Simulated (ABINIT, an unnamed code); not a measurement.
# NdAl: vibrational entropy S against temperature, fitted and tested on a withheld row

System: NdAl, 1 Nd and 1 Al in the cell, space group Pm-3m. Cell as run: a = 3.677, b = 3.677, c = 3.677 Å, angles 90.0, 90.0, 90.0°, 2 atoms.

Method: DFT PBEsol, scalar-relativistic, plane waves, PseudoDojo norm-conserving, 4f in core pseudopotentials (the lanthanide files made for PBE) (ABINIT 10.8.3). Settings shared by all rows: cutoff 22 Ha, 10×10×10 k-mesh, nonlocal form spherical harmonics, methfessel-paxton occupations, smearing width 0.01 Ha, 2×2×2 q-mesh, DOS mesh 12×12×12. The files freeze the 4f shell of Nd into the core, so its moment is left out. These are harmonic frequencies at zero temperature: anharmonic shifts and linewidths and thermal expansion are left out. Spin-orbit coupling is left out, which can matter for the heavy elements here. The 4f electrons are frozen in the core as for a trivalent ion, in files made for PBE, so their moments and any magnetic order are left out. The q mesh stands for a supercell only 7.4 Å across, so branches between the solved wavevectors are rough. The cutoff lies under the value recommended for these files.

Harmonic thermodynamic functions per atom, summed over the density of states scaled to three modes an atom; melting is ignored.

Computed values, one withheld:

```tsv
temperature (K)	vibrational entropy S (J/mol-atom/K)
0	0.00
50	6.03
100	15.00
200	28.72
300	38.04
400	44.93
500	50.36
600	54.83
700	?
800	61.93
900	64.85
1000	67.46
```

**Question.** Fit the rows given and predict the vibrational entropy S at temperature = 700 K.

**Law.** At high temperature the harmonic entropy is S = 3R [ln(T/θ₀) + 1] + b/T², with kθ₀ the geometric mean of ħω, so S − 3R ln T is a straight line in 1/T² (3R = 24.943 J/(mol K), T in K). Only rows from 300 K up are used. In symbols, S − 3R ln T = c0 + c1 (10⁴/T²), with vibrational entropy S in J/mol-atom/K.

**Fit.** Least squares on 7 rows: the means are 0.0399084 for 10⁴/T² and -104.658 for S − 3R ln T; the sums about the means are Sxx = 0.00797109 and Sxy = 0.0481617. So c1 = Sxy/Sxx = 6.0421 and c0 = -104.658 − c1 × 0.0399084 = -104.9.

```tsv
temperature (K)	10⁴/T²	S − 3R ln T	computed	fit	computed − fit
300	0.11111	-104.2317	38.04	38.043	-0.003
400	0.0625	-104.5175	44.93	44.925	0.005
500	0.04	-104.6535	50.36	50.355	0.005
600	0.027778	-104.7312	54.83	54.829	0.001
800	0.015625	-104.8069	61.93	61.931	-0.001
900	0.012346	-104.8249	64.85	64.849	0.001
1000	0.01	-104.8429	67.46	67.463	-0.003
```

The intercept is 3R (1 − ln θ₀), so θ₀ = exp(1 − c0/3R) = 182 K, or 127 cm⁻¹.

**Prediction.** At temperature = 700 K, 10⁴/T² = 0.020408, the fit gives S − 3R ln T = -104.7767, so the law predicts 58.630 J/mol-atom/K. The computed value is 58.63 J/mol-atom/K, within one unit of its last digit of the prediction. The row lies between fitted rows, so this is an interpolation.

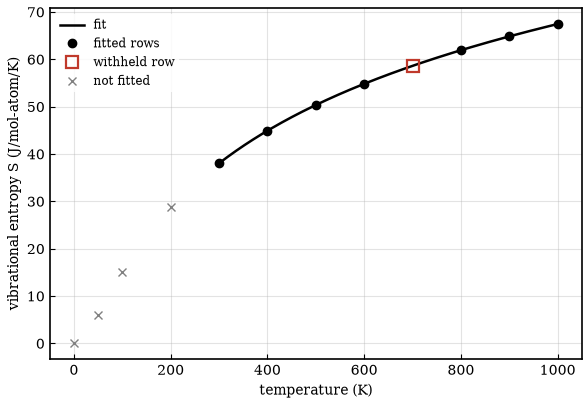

The rows, the fitted law and the withheld row.

Measured cost of this study's runs, whether or not they are used above (ABINIT, PBEsol, NdAl, 2 atoms, k-mesh 10×10×10, cutoff 22 Ha), on shared hosts:

| run | q-mesh | hardware | wall time |
| --- | --- | --- | --- |
| single point | – | 4 MPI ranks of Arm Neoverse V2 | 9.7 s |
| phonons by linear response | 2×2×2 | 4 MPI ranks of Arm Neoverse V2 | 10 min |
| phonon density of states | 2×2×2 | 1 thread of Arm Neoverse V2 | 0.57 s |

Each time is that of one step. Some steps read the files of earlier runs, which need not all be listed here.

[Host names and launcher messages were left out of these logs when they were recorded.]

[Logs are printed without paths, hosts, clocks, repeated set-up lines and the standing remarks that a program may print on its own settings, such as how far it seeks lower states.]

[Hosts, paths, dates, database ids (printed as entryN), source tags and the programs' standing remarks are cut or masked in the printed files.]
